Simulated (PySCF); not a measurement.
# How the numerical set-up moves the result for SH

The method stays; parts of the set-up, such as the basis or the Hamiltonian, are changed.

Method: method and basis as typed in the scripts; program: PySCF 2.14.0.

1 further run of the same task is left out (it didn't finish).

## 1. The starting structure

SH: 2 atoms, charge 0, spin multiplicity 2.

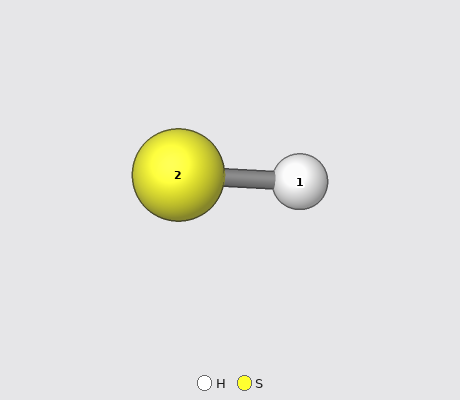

As it starts; hydrogen white, sulfur yellow; atoms are numbered from 1 in the order of the file.

## 2. The base run

The input, input.py:

```python
from pyscf import gto, dft

mol = gto.M(
    atom='H 0 0 0; S 0 0 1.305',
    basis='crenbl',
    ecp={'S': 'crenbl'},
    charge=0,
    spin=1,
    verbose=4,
)
mf = dft.UKS(mol, xc='b3lyp')
mf.kernel()
mf.mulliken_pop()
mf.dip_moment()
print('orbital energies (hartree):', [e[max(0, n-3):n+3].round(4) for e, n in zip(mf.mo_energy, mol.nelec)])
```

Command:

```bash
$ OMP_NUM_THREADS=1 python input.py
```

The log of this run is left out.

It gives: E(SCF) = -10.707926 Eh, 8 cycles, ⟨S²⟩ = 0.751, μ = 1.32 D.

The bond length is a typed value, not an optimised one.

## 3. 3-21g (core potential off)

Variant 1 changes basis set: crenbl → 3-21g; core potential: on → off. The core potential changes with it: totals don't compare.

The input, input.py:

```python
from pyscf import gto, dft

mol = gto.M(
    atom='H 0 0 0; S 0 0 1.305',
    basis='3-21g',
    charge=0,
    spin=1,
    verbose=4,
)
mf = dft.UKS(mol, xc='b3lyp')
mf.kernel()
mf.analyze()
print('orbital energies (hartree):', [e[max(0, n-3):n+3].round(4) for e, n in zip(mf.mo_energy, mol.nelec)])
```

Command:

```bash
$ OMP_NUM_THREADS=1 python input.py
```

The log of the run:

```text
PySCF version 2.14.0

[INPUT] verbose = 4
[INPUT] num. atoms = 2
[INPUT] num. electrons = 17
[INPUT] charge = 0
[INPUT] spin (= nelec alpha-beta = 2S) = 1
[INPUT] symmetry False subgroup None
[INPUT] Mole.unit = angstrom
[INPUT] Symbol           X                Y                Z      unit          X                Y                Z       unit  Magmom
[INPUT]  1 H      0.000000000000   0.000000000000   0.000000000000 AA    0.000000000000   0.000000000000   0.000000000000 Bohr   0.0
[INPUT]  2 S      0.000000000000   0.000000000000   1.305000000000 AA    0.000000000000   0.000000000000   2.466092592557 Bohr   0.0

nuclear repulsion = 6.48799645572414
number of shells = 9
number of NR pGTOs = 30
number of NR cGTOs = 15
basis = 3-21g
ecp = {}

******** <class 'pyscf.dft.uks.UKS'> ********
method = UKS
initial guess = minao
damping factor = 0
level_shift factor = 0
DIIS = <class 'pyscf.scf.diis.CDIIS'>
diis_start_cycle = 1
diis_space = 8
diis_damp = 0
SCF conv_tol = 1e-09
SCF conv_tol_grad = None
SCF max_cycles = 50
direct_scf = True
direct_scf_tol = 1e-13
number electrons alpha = 9  beta = 8
XC library pyscf.dft.libxc version 7.0.0
    S. Lehtola, C. Steigemann, M. J.T. Oliveira, and M. A.L. Marques.,  SoftwareX 7, 1–5 (2018)
XC functionals = b3lyp
    P. J. Stephens, F. J. Devlin, C. F. Chabalowski, and M. J. Frisch.,  J. Phys. Chem. 98, 11623 (1994)
radial grids:
    Treutler-Ahlrichs [JCP 102, 346 (1995); DOI:10.1063/1.469408] (M4) radial grids

becke partition: Becke, JCP 88, 2547 (1988); DOI:10.1063/1.454033
pruning grids: <function nwchem_prune>
grids dens level: 3
symmetrized grids: False
atomic radii adjust function: <function treutler_atomic_radii_adjust>
small_rho_cutoff = 0
Set gradient conv threshold to 3.16228e-05
tot grids = 28688
init E= -396.466777369201
[... the frontier-level lines of each cycle are left out ...]

cycle= 1 E= -396.773339865644  delta_E= -0.307  |g|= 0.0766  |ddm|= 0.933
cycle= 2 E= -396.776889145948  delta_E= -0.00355  |g|= 0.0562  |ddm|= 0.311
cycle= 3 E= -396.779266765519  delta_E= -0.00238  |g|= 0.00554  |ddm|= 0.111
cycle= 4 E= -396.77928867869  delta_E= -2.19e-05  |g|= 0.00117  |ddm|= 0.00996
cycle= 5 E= -396.779290736065  delta_E= -2.06e-06  |g|= 0.00024  |ddm|= 0.00324
cycle= 6 E= -396.779290859239  delta_E= -1.23e-07  |g|= 3.8e-05  |ddm|= 0.00103
cycle= 7 E= -396.779290862603  delta_E= -3.36e-09  |g|= 4.36e-06  |ddm|= 0.000194
cycle= 8 E= -396.779290862645  delta_E= -4.2e-11  |g|= 2.65e-07  |ddm|= 2.25e-05
Extra cycle  E= -396.779290862645  delta_E= 5.68e-14  |g|= 5.82e-08  |ddm|= 7.38e-07
converged SCF energy = -396.779290862645  <S^2> = 0.75069149  2S+1 = 2.0006914
**** SCF Summaries ****
Total Energy =                        -396.779290862644984
Nuclear Repulsion Energy =               6.487996455724139
One-electron Energy =                 -560.970895893454326
Two-electron Energy =                  157.703608575085184
Two-electron Coulomb Energy =          183.702694497235342
DFT Exchange-Correlation Energy =      -25.999085922150172
**** MO energy ****
                             alpha | beta                alpha | beta
MO #1   energy= -88.2618407978932  | -88.2561921113246  occ= 1 | 1
MO #2   energy= -7.90614263212319  | -7.90043628947001  occ= 1 | 1
MO #3   energy= -5.88226571532822  | -5.86979479192527  occ= 1 | 1
MO #4   energy= -5.87333490161339  | -5.86409191124515  occ= 1 | 1
MO #5   energy= -5.86189519332952  | -5.85849131981911  occ= 1 | 1
MO #6   energy= -0.755027085161307 | -0.717344505275938 occ= 1 | 1
MO #7   energy= -0.413784382265483 | -0.397838168079954 occ= 1 | 1
MO #8   energy= -0.32185240676576  | -0.259243325679439 occ= 1 | 1
MO #9   energy= -0.275195419374422 | -0.181969758852215 occ= 1 | 0
MO #10  energy= 0.0544259772919112 | 0.063264376051218  occ= 0 | 0
MO #11  energy= 0.410957654184482  | 0.429471771074163  occ= 0 | 0
MO #12  energy= 0.468627010949225  | 0.484234536872046  occ= 0 | 0
MO #13  energy= 0.475906470484987  | 0.508868843471739  occ= 0 | 0
MO #14  energy= 0.500723279669365  | 0.513041646437356  occ= 0 | 0
MO #15  energy= 0.924342759635614  | 0.924213181734867  occ= 0 | 0

To work with the spin densities directly, `use mulliken_meta_spin()` only printing them here.

 ** Mulliken spin pop alpha/beta on meta-lowdin orthogonal AOs **
 ** Mulliken Spin Density (per AO)  **
spin_pop of  0 H 1s       -0.02198
spin_pop of  0 H 2s        0.00017
spin_pop of  1 S 1s       -0.00000
spin_pop of  1 S 2s       -0.00000
spin_pop of  1 S 3s        0.00725
spin_pop of  1 S 4s       -0.00035
spin_pop of  1 S 2px       0.00010
spin_pop of  1 S 2py       0.00010
spin_pop of  1 S 2pz       0.00000
spin_pop of  1 S 3px       0.50922
spin_pop of  1 S 3py       0.49077
spin_pop of  1 S 3pz       0.01470
spin_pop of  1 S 4px      -0.00009
spin_pop of  1 S 4py      -0.00010
spin_pop of  1 S 4pz       0.00021
 ** Mulliken Spin Density (per atom)  **
spin density of  0 H =     -0.02181
spin density of  1 S =      1.02181
 ** Mulliken pop alpha/beta on meta-lowdin orthogonal AOs **
 ** Mulliken pop       alpha | beta **
pop of  0 H 1s        0.44002 | 0.46200
pop of  0 H 2s        0.00511 | 0.00493
pop of  1 S 1s        1.00000 | 1.00000
pop of  1 S 2s        0.99983 | 0.99983
pop of  1 S 3s        0.93369 | 0.92643
pop of  1 S 4s        0.00331 | 0.00367
pop of  1 S 2px       0.99993 | 0.99983
pop of  1 S 2py       0.99993 | 0.99983
pop of  1 S 2pz       0.99982 | 0.99982
pop of  1 S 3px       0.99992 | 0.49070
pop of  1 S 3py       0.99992 | 0.50915
pop of  1 S 3pz       0.61180 | 0.59710
pop of  1 S 4px       0.00015 | 0.00024
pop of  1 S 4py       0.00015 | 0.00025
pop of  1 S 4pz       0.00643 | 0.00623
In total             9.00000 | 8.00000
 ** Mulliken atomic charges   ( Nelec_alpha | Nelec_beta ) **
charge of  0H =      0.08794  (     0.44513      0.46693 )
charge of  1S =     -0.08794  (     8.55487      7.53307 )
Dipole moment(X, Y, Z, Debye):  0.00000,  0.00000, -1.33325
orbital energies (hartree): [array([-0.4138, -0.3219, -0.2752,  0.0544,  0.411 ,  0.4686]), array([-0.7173, -0.3978, -0.2592, -0.182 ,  0.0633,  0.4295])]
```

Wall time 2.2 s (1 thread of Arm Neoverse N1, shared host).

Result: E(SCF) = -396.779291 Eh, 8 cycles, ⟨S²⟩ = 0.751, μ = 1.33 D.

## 4. 6-311g** (core potential off)

Variant 2 changes basis set: crenbl → 6-311g**; core potential: on → off. The core potential changes with it: totals don't compare.

The input, input.py:

```python
from pyscf import gto, dft

mol = gto.M(
    atom='H 0 0 0; S 0 0 1.305',
    basis='6-311g**',
    charge=0,
    spin=1,
    verbose=4,
)
mf = dft.UKS(mol, xc='b3lyp')
mf.kernel()
mf.analyze()
print('orbital energies (hartree):', [e[max(0, n-3):n+3].round(4) for e, n in zip(mf.mo_energy, mol.nelec)])
```

Command:

```bash
$ OMP_NUM_THREADS=1 python input.py
```

The log of the run:

```text
PySCF version 2.14.0

[INPUT] verbose = 4
[INPUT] num. atoms = 2
[INPUT] num. electrons = 17
[INPUT] charge = 0
[INPUT] spin (= nelec alpha-beta = 2S) = 1
[INPUT] symmetry False subgroup None
[INPUT] Mole.unit = angstrom
[INPUT] Symbol           X                Y                Z      unit          X                Y                Z       unit  Magmom
[INPUT]  1 H      0.000000000000   0.000000000000   0.000000000000 AA    0.000000000000   0.000000000000   0.000000000000 Bohr   0.0
[INPUT]  2 S      0.000000000000   0.000000000000   1.305000000000 AA    0.000000000000   0.000000000000   2.466092592557 Bohr   0.0

nuclear repulsion = 6.48799645572414
number of shells = 16
number of NR pGTOs = 53
number of NR cGTOs = 32
basis = 6-311g**
ecp = {}

******** <class 'pyscf.dft.uks.UKS'> ********
method = UKS
initial guess = minao
damping factor = 0
level_shift factor = 0
DIIS = <class 'pyscf.scf.diis.CDIIS'>
diis_start_cycle = 1
diis_space = 8
diis_damp = 0
SCF conv_tol = 1e-09
SCF conv_tol_grad = None
SCF max_cycles = 50
direct_scf = True
direct_scf_tol = 1e-13
number electrons alpha = 9  beta = 8
XC library pyscf.dft.libxc version 7.0.0
    S. Lehtola, C. Steigemann, M. J.T. Oliveira, and M. A.L. Marques.,  SoftwareX 7, 1–5 (2018)
XC functionals = b3lyp
    P. J. Stephens, F. J. Devlin, C. F. Chabalowski, and M. J. Frisch.,  J. Phys. Chem. 98, 11623 (1994)
radial grids:
    Treutler-Ahlrichs [JCP 102, 346 (1995); DOI:10.1063/1.469408] (M4) radial grids

becke partition: Becke, JCP 88, 2547 (1988); DOI:10.1063/1.454033
pruning grids: <function nwchem_prune>
grids dens level: 3
symmetrized grids: False
atomic radii adjust function: <function treutler_atomic_radii_adjust>
small_rho_cutoff = 0
Set gradient conv threshold to 3.16228e-05
tot grids = 28688
init E= -398.683929910471
[... the frontier-level lines of each cycle are left out ...]

cycle= 1 E= -398.766491109667  delta_E= -0.0826  |g|= 0.105  |ddm|= 0.777
cycle= 2 E= -398.769498435802  delta_E= -0.00301  |g|= 0.0456  |ddm|= 0.162
cycle= 3 E= -398.770723389298  delta_E= -0.00122  |g|= 0.0214  |ddm|= 0.0798
cycle= 4 E= -398.770936037722  delta_E= -0.000213  |g|= 0.00229  |ddm|= 0.0229
cycle= 5 E= -398.770938676837  delta_E= -2.64e-06  |g|= 0.000571  |ddm|= 0.00273
cycle= 6 E= -398.770938862602  delta_E= -1.86e-07  |g|= 0.000176  |ddm|= 0.00076
cycle= 7 E= -398.770938884155  delta_E= -2.16e-08  |g|= 2.53e-05  |ddm|= 0.000216
cycle= 8 E= -398.770938885085  delta_E= -9.29e-10  |g|= 4.09e-06  |ddm|= 5.23e-05
Extra cycle  E= -398.770938885114  delta_E= -2.98e-11  |g|= 1.87e-06  |ddm|= 9.34e-06
converged SCF energy = -398.770938885114  <S^2> = 0.75250112  2S+1 = 2.0024996
**** SCF Summaries ****
Total Energy =                        -398.770938885114390
Nuclear Repulsion Energy =               6.487996455724139
One-electron Energy =                 -563.196900057910625
Two-electron Energy =                  157.937964717072077
Two-electron Coulomb Energy =          183.983205535682714
DFT Exchange-Correlation Energy =      -26.045240818610633
**** MO energy ****
                             alpha | beta                alpha | beta
MO #1   energy= -88.8824598474517  | -88.8765050973378  occ= 1 | 1
MO #2   energy= -7.96775504478558  | -7.96229082973534  occ= 1 | 1
MO #3   energy= -5.93864823069423  | -5.92441112088529  occ= 1 | 1
MO #4   energy= -5.92779007574763  | -5.92000408945991  occ= 1 | 1
MO #5   energy= -5.91926799715954  | -5.91585908562843  occ= 1 | 1
MO #6   energy= -0.750780072251757 | -0.711611068115616 occ= 1 | 1
MO #7   energy= -0.422432801718094 | -0.408027101494827 occ= 1 | 1
MO #8   energy= -0.32688774773974  | -0.265851503822697 occ= 1 | 1
MO #9   energy= -0.280348736221558 | -0.185933339031621 occ= 1 | 0
MO #10  energy= 0.0172544875407491 | 0.0250724728989937 occ= 0 | 0
MO #11  energy= 0.138897386866499  | 0.141974005181006  occ= 0 | 0
MO #12  energy= 0.163724481426371  | 0.183088625463852  occ= 0 | 0
MO #13  energy= 0.179915659858809  | 0.1889424311465    occ= 0 | 0
MO #14  energy= 0.22393503207553   | 0.233605395106956  occ= 0 | 0
MO #15  energy= 0.535713129656901  | 0.551337796782691  occ= 0 | 0
MO #16  energy= 0.640213579464121  | 0.681923979955786  occ= 0 | 0
MO #17  energy= 0.675315665908439  | 0.689431510645369  occ= 0 | 0
MO #18  energy= 0.728133005745335  | 0.78341227060569   occ= 0 | 0
MO #19  energy= 0.728717295541783  | 0.78828075127232   occ= 0 | 0
MO #20  energy= 0.90716130760512   | 0.922098809785172  occ= 0 | 0
MO #21  energy= 1.40947708532418   | 1.43278480522384   occ= 0 | 0
MO #22  energy= 1.43076245337526   | 1.43287189752908   occ= 0 | 0
MO #23  energy= 1.51151878192831   | 1.52085428076291   occ= 0 | 0
MO #24  energy= 1.52607997672541   | 1.5644433716841    occ= 0 | 0
MO #25  energy= 1.5580235797889    | 1.56444532477608   occ= 0 | 0
MO #26  energy= 2.07055868982059   | 2.07231620946791   occ= 0 | 0
MO #27  energy= 2.4035577768629    | 2.40570649202078   occ= 0 | 0
MO #28  energy= 7.68027817809346   | 7.69205729730137   occ= 0 | 0
MO #29  energy= 17.1497655254498   | 17.1742865138466   occ= 0 | 0
MO #30  energy= 17.1706932758986   | 17.1753182746431   occ= 0 | 0
MO #31  energy= 17.2472870593621   | 17.2521237654918   occ= 0 | 0
MO #32  energy= 188.822551644466   | 188.82804239049    occ= 0 | 0

To work with the spin densities directly, `use mulliken_meta_spin()` only printing them here.

 ** Mulliken spin pop alpha/beta on meta-lowdin orthogonal AOs **
 ** Mulliken Spin Density (per AO)  **
spin_pop of  0 H 1s       -0.01850
spin_pop of  0 H 2s       -0.00013
spin_pop of  0 H 3s        0.00012
spin_pop of  0 H 2px       0.00039
spin_pop of  0 H 2py      -0.00001
spin_pop of  0 H 2pz      -0.00019
spin_pop of  1 S 1s       -0.00000
spin_pop of  1 S 2s        0.00001
spin_pop of  1 S 3s        0.01166
spin_pop of  1 S 4s       -0.00027
spin_pop of  1 S 5s       -0.00001
spin_pop of  1 S 6s       -0.00002
spin_pop of  1 S 2px       0.00012
spin_pop of  1 S 2py       0.00002
spin_pop of  1 S 2pz      -0.00000
spin_pop of  1 S 3px       0.86431
spin_pop of  1 S 3py       0.13567
spin_pop of  1 S 3pz       0.00585
spin_pop of  1 S 4px      -0.00012
spin_pop of  1 S 4py      -0.00090
spin_pop of  1 S 4pz       0.00067
spin_pop of  1 S 5px       0.00006
spin_pop of  1 S 5py      -0.00004
spin_pop of  1 S 5pz      -0.00004
spin_pop of  1 S 6px       0.00001
spin_pop of  1 S 6py      -0.00004
spin_pop of  1 S 6pz      -0.00000
spin_pop of  1 S 3dxy      0.00026
spin_pop of  1 S 3dyz      0.00014
spin_pop of  1 S 3dz^2     0.00030
spin_pop of  1 S 3dxz      0.00041
spin_pop of  1 S 3dx2-y2    0.00030
 ** Mulliken Spin Density (per atom)  **
spin density of  0 H =     -0.01832
spin density of  1 S =      1.01832
 ** Mulliken pop alpha/beta on meta-lowdin orthogonal AOs **
 ** Mulliken pop       alpha | beta **
pop of  0 H 1s        0.43032 | 0.44881
pop of  0 H 2s        0.00693 | 0.00706
pop of  0 H 3s        0.00080 | 0.00067
pop of  0 H 2px       0.00049 | 0.00010
pop of  0 H 2py       0.00063 | 0.00064
pop of  0 H 2pz       0.00236 | 0.00255
pop of  1 S 1s        0.99996 | 0.99996
pop of  1 S 2s        0.99982 | 0.99981
pop of  1 S 3s        0.92698 | 0.91533
pop of  1 S 4s        0.00300 | 0.00327
pop of  1 S 5s        0.00006 | 0.00007
pop of  1 S 6s        0.00028 | 0.00030
pop of  1 S 2px       0.99996 | 0.99984
pop of  1 S 2py       0.99996 | 0.99994
pop of  1 S 2pz       0.99993 | 0.99993
pop of  1 S 3px       0.99880 | 0.13449
pop of  1 S 3py       0.99789 | 0.86222
pop of  1 S 3pz       0.61806 | 0.61221
pop of  1 S 4px       0.00015 | 0.00028
pop of  1 S 4py       0.00079 | 0.00168
pop of  1 S 4pz       0.00530 | 0.00464
pop of  1 S 5px       0.00012 | 0.00006
pop of  1 S 5py       0.00019 | 0.00023
pop of  1 S 5pz       0.00022 | 0.00026
pop of  1 S 6px       0.00003 | 0.00002
pop of  1 S 6py       0.00009 | 0.00013
pop of  1 S 6pz       0.00002 | 0.00002
pop of  1 S 3dxy      0.00030 | 0.00003
pop of  1 S 3dyz      0.00046 | 0.00032
pop of  1 S 3dz^2     0.00532 | 0.00502
pop of  1 S 3dxz      0.00046 | 0.00005
pop of  1 S 3dx2-y2    0.00034 | 0.00004
In total             9.00000 | 8.00000
 ** Mulliken atomic charges   ( Nelec_alpha | Nelec_beta ) **
charge of  0H =      0.09866  (     0.44151      0.45983 )
charge of  1S =     -0.09866  (     8.55849      7.54017 )
Dipole moment(X, Y, Z, Debye): -0.00000,  0.00000, -1.04191
orbital energies (hartree): [array([-0.4224, -0.3269, -0.2803,  0.0173,  0.1389,  0.1637]), array([-0.7116, -0.408 , -0.2659, -0.1859,  0.0251,  0.142 ])]
```

Wall time 2.7 s (1 thread of Arm Neoverse N1, shared host); peak memory 0.15 GiB.

This run: E(SCF) = -398.770939 Eh, 8 cycles, ⟨S²⟩ = 0.753, μ = 1.04 D.

## 5. Density fitting def2-universal-jkfit

Variant 3 changes density fitting: none → def2-universal-jkfit.

input.py, as its differences from that of step 2:

```diff
@@ -11,2 +11,3 @@
 mf = dft.UKS(mol, xc='b3lyp')
+mf = mf.density_fit(auxbasis='def2-universal-jkfit')
 mf.kernel()
```

Command:

```bash
$ OMP_NUM_THREADS=1 python input.py
```

The log of the run:

```text
PySCF version 2.14.0

[INPUT] verbose = 4
[INPUT] num. atoms = 2
[INPUT] num. electrons = 7
[INPUT] charge = 0
[INPUT] spin (= nelec alpha-beta = 2S) = 1
[INPUT] symmetry False subgroup None
[INPUT] Mole.unit = angstrom
[INPUT] Symbol           X                Y                Z      unit          X                Y                Z       unit  Magmom
[INPUT]  1 H      0.000000000000   0.000000000000   0.000000000000 AA    0.000000000000   0.000000000000   0.000000000000 Bohr   0.0
[INPUT]  2 S      0.000000000000   0.000000000000   1.305000000000 AA    0.000000000000   0.000000000000   2.466092592557 Bohr   0.0

nuclear repulsion = 2.43299867089655
number of shells = 12
number of NR pGTOs = 20
number of NR cGTOs = 20
basis = crenbl
ecp = {'S': 'crenbl'}

******** <class 'pyscf.df.df_jk.DFUKS'> ********
method = DFUKS
initial guess = minao
damping factor = 0
level_shift factor = 0
DIIS = <class 'pyscf.scf.diis.CDIIS'>
diis_start_cycle = 1
diis_space = 8
diis_damp = 0
SCF conv_tol = 1e-09
SCF conv_tol_grad = None
SCF max_cycles = 50
direct_scf = False
number electrons alpha = 4  beta = 3
XC library pyscf.dft.libxc version 7.0.0
    S. Lehtola, C. Steigemann, M. J.T. Oliveira, and M. A.L. Marques.,  SoftwareX 7, 1–5 (2018)
XC functionals = b3lyp
    P. J. Stephens, F. J. Devlin, C. F. Chabalowski, and M. J. Frisch.,  J. Phys. Chem. 98, 11623 (1994)
radial grids:
    Treutler-Ahlrichs [JCP 102, 346 (1995); DOI:10.1063/1.469408] (M4) radial grids

becke partition: Becke, JCP 88, 2547 (1988); DOI:10.1063/1.454033
pruning grids: <function nwchem_prune>
grids dens level: 3
symmetrized grids: False
atomic radii adjust function: <function treutler_atomic_radii_adjust>
small_rho_cutoff = 0
Set gradient conv threshold to 3.16228e-05
tot grids = 28688
******** <class 'pyscf.df.df.DF'> ********
auxbasis = def2-universal-jkfit
init E= -0.6009430136051
[... the frontier-level lines of each cycle are left out ...]

cycle= 1 E= -10.678896868361  delta_E= -10.1  |g|= 0.359  |ddm|= 1.17
cycle= 2 E= -10.6972272321903  delta_E= -0.0183  |g|= 0.119  |ddm|= 0.466
cycle= 3 E= -10.7062709380208  delta_E= -0.00904  |g|= 0.047  |ddm|= 0.283
cycle= 4 E= -10.7079282329984  delta_E= -0.00166  |g|= 0.000828  |ddm|= 0.0762
cycle= 5 E= -10.7079294264296  delta_E= -1.19e-06  |g|= 0.000253  |ddm|= 0.00204
cycle= 6 E= -10.7079295592118  delta_E= -1.33e-07  |g|= 4.81e-05  |ddm|= 0.000847
cycle= 7 E= -10.7079295633295  delta_E= -4.12e-09  |g|= 1.02e-05  |ddm|= 0.000151
cycle= 8 E= -10.70792956352  delta_E= -1.91e-10  |g|= 1.32e-06  |ddm|= 3.62e-05
Extra cycle  E= -10.7079295635291  delta_E= -9.08e-12  |g|= 7.98e-07  |ddm|= 6.79e-06
converged SCF energy = -10.7079295635291  <S^2> = 0.75083723  2S+1 = 2.0008371
 ** Mulliken pop       alpha | beta **
pop of  0 H 1s        0.00338 | 0.00355
pop of  0 H 2s        0.05974 | 0.06250
pop of  0 H 3s        0.30609 | 0.32747
pop of  0 H 4s        0.06963 | 0.08030
pop of  1 S 3s       -0.00003 | -0.00004
pop of  1 S 4s       -0.11549 | -0.11243
pop of  1 S 5s        0.64605 | 0.62739
pop of  1 S 6s        0.46023 | 0.46212
pop of  1 S 3px      -0.00029 | -0.00000
pop of  1 S 3py      -0.00029 | -0.00029
pop of  1 S 3pz      -0.00017 | -0.00017
pop of  1 S 4px      -0.00541 | -0.00004
pop of  1 S 4py      -0.00495 | -0.00466
pop of  1 S 4pz      -0.00359 | -0.00335
pop of  1 S 5px       0.49015 | 0.00387
pop of  1 S 5py       0.46592 | 0.44980
pop of  1 S 5pz       0.33515 | 0.31958
pop of  1 S 6px       0.51555 | 0.00471
pop of  1 S 6py       0.53932 | 0.54662
pop of  1 S 6pz       0.23901 | 0.23308
In total             4.00000 | 3.00000
 ** Mulliken atomic charges   ( Nelec_alpha | Nelec_beta ) **
charge of  0H =      0.08735  (     0.43884      0.47381 )
charge of  1S =     -0.08735  (     3.56116      2.52619 )
Dipole moment(X, Y, Z, Debye): -0.00000,  0.00000, -1.31903
orbital energies (hartree): [array([-0.4137, -0.3209, -0.2726,  0.0318,  0.2871,  0.455 ]), array([-0.7213, -0.3974, -0.2562, -0.1759,  0.0394,  0.2933])]
```

Wall time 1.9 s (1 thread of Arm Neoverse N1, shared host).

Outcome: E(SCF) = -10.707930 Eh (-0.0001 eV from the base), 8 cycles, ⟨S²⟩ = 0.751, μ = 1.32 D.

(Continued in part 2 of 2.)
